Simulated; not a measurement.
# How osmium reflects light

Osmium (Os), space group P6₃/mmc (No. 194), a = 2.734 Å and c = 4.320 Å. The response was computed with PBE, from independent transitions between the bands, on a mesh of 18 × 18 × 9 k-points. The carriers enter as a Drude term with a damping of 0.05 eV, which is set by hand. The field points along the optic axis.

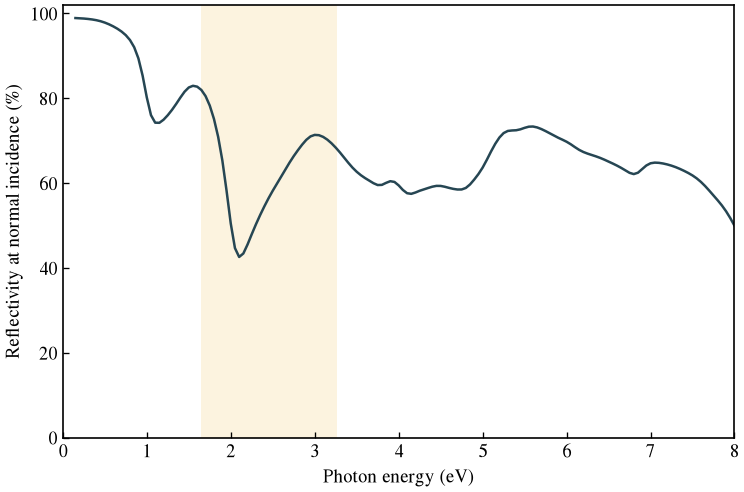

At 0.5 eV the metal reflects 98 % of the light. Within the visible range (shaded) the value runs between 43 and 82 %. The carriers alone would have a plasma energy of 9.5 eV; transitions between bands shape the curve as well.

Local fields are left out. Spin–orbit coupling, sizeable for Os, isn't included.

The run (SCF and optical response, PBE, Os, 2 atoms, k-mesh 13×13×7, cutoff 420 eV, dense mesh 18×18×9) took 29 s on 4 threads of Intel Xeon at 2.70GHz, shared host.
